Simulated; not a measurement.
## Single-point calculation of Si$_{6}$C (part 1 of 3)

- system: Si$_{6}$C (slab, 7 atoms in the cell)
- method: DFT, PBE, plane waves, PAW, PAW set soft_1, spin-polarised

The structure derives from an entry of the Crystallography Open Database. Figures and captions count atoms from 1; the log counts them from 0 in places.

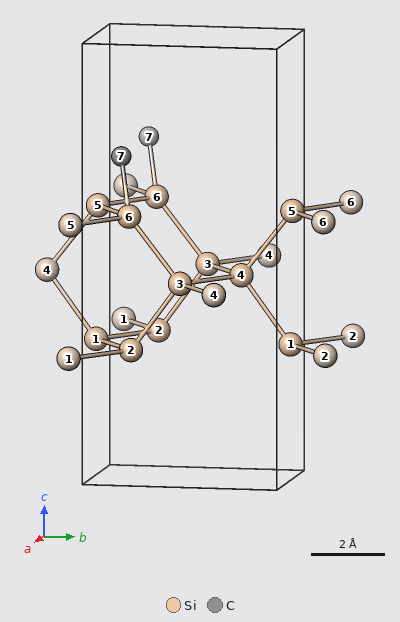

Figure 1. The input geometry (ball-and-stick view of the cell of the calculation, with the vacuum cut short, seen slightly off an axis; neighbours outside the cell are drawn fainter; atoms are numbered from 1 in the order of the input).

## Input file
```yaml
crystal:
  lattice:
    - [3.8675355695, 0.0, 0.0]
    - [0.0, 5.4695212554, 0.0]
    - [0.0, 0.0, 19.2238421873]
  atoms:
    - { symbol: Si, position: [0.5, 0.0, 0.2080749499] }
    - { symbol: Si, position: [0.0, 0.25, 0.2080749499] }
    - { symbol: Si, position: [0.0, 0.5024402184, 0.3062861] }
    - { symbol: Si, position: [0.5, 0.7475597816, 0.3062861] }
    - { symbol: Si, position: [0.5, 0.0098635014, 0.401784519] }
    - { symbol: Si, position: [0.0, 0.2401364986, 0.401784519] }
    - { symbol: C, position: [0.8333333333, 0.1765301681, 0.4837071272], spin: 2.0 }
kpoints:
  mp_grid: { grid: [7, 5, 1] }
hamiltonian:
  xc: pbe
  pseudopotentials: { kind: paw, paw: { folder: soft_1 } }
scf:
  occupations: { method: gaussian, width: 0.05 }
  mixing: { preconditioner: kerker_dos }
output:
  forces: true
  eigenvalues: true
magnetization:
  spin_polarized: true
efield:
  axis: 3
  dipole_correction: true
  ramp_width: 0.04
```

Launch command:
```bash
dft run input.yaml --threads 2 --pin off --max-ram 6144MiB --backend cpu --events-out ev --progress --plain --runs-dir out
```

## Output
```
Engine: dft, aarch64-unknown-linux-gnu
Pseudopotentials: kind: paw
Pseudopotential: Si, paw, valence charge 4, recommended cutoff 420 eV (normal), [file]
Pseudopotential: C, paw, valence charge 4, recommended cutoff 420 eV (normal), [file]
Functional definition: PBE
  parameter kappa = 0.804
  parameter beta = 0.06672455060314922
  exchange = pbe_x(kappa = kappa, mu = beta*pi^2/3)
  correlation = pbe_c(beta = beta)
Crystal: 7 atoms, lattice volume = 406.653 Å³
Basis set: ecut = 420 eV, 7971 PW (Γ), exchange–correlation on 54×80×270 points (8 copies of the dense FFT grid, shifted against one another)
Bands: 22, of which v1, the nominal top of the filled ones, is band 14 counted from 1 (13 counted from 0)
Symmetry: 1 space group operations
k-points: 18 of 35 (time reversal used)
Non-local potential: Si, projectors of the file, l = 0: 2, l = 1: 2, l = 2: 1
Non-local potential: C, projectors of the file, l = 0: 2, l = 1: 2, l = 2: 1
PAW form: soft (Blöchl's): semilocal exchange-correlation on the pseudo side does not see the compensation charge
PAW one-centre angular grid: Si, 110 points (default); XC on 64 Gauss nodes
PAW one-centre angular grid: C, 110 points (default); XC on 64 Gauss nodes
Initial density: superposition of atomic densities (neutral atoms: chi_scale 0, normalization atom)
Starting moments: Σ|m| = 2 μB on 1 of 7 sites
Initial wavefunctions: pseudopotential atomic-orbital guess
Functional: x = pbe(κ = 0.804, μ = 0.2195149727645171), c = pbe(β = 0.06672455060314922)
spin=Collinear: DOS-adaptive Kerker preconditioning applied to the charge; magnetization (m = ρ↑ − ρ↓) channel mixes plain (no charge-response kernel on spin).
```

Timing: the run behind this (7 atoms in its input) needed 44 s of wall time on 2 threads of Arm Neoverse V1, with a peak memory of 0.65 GiB. The host was shared, and the program was a development build.
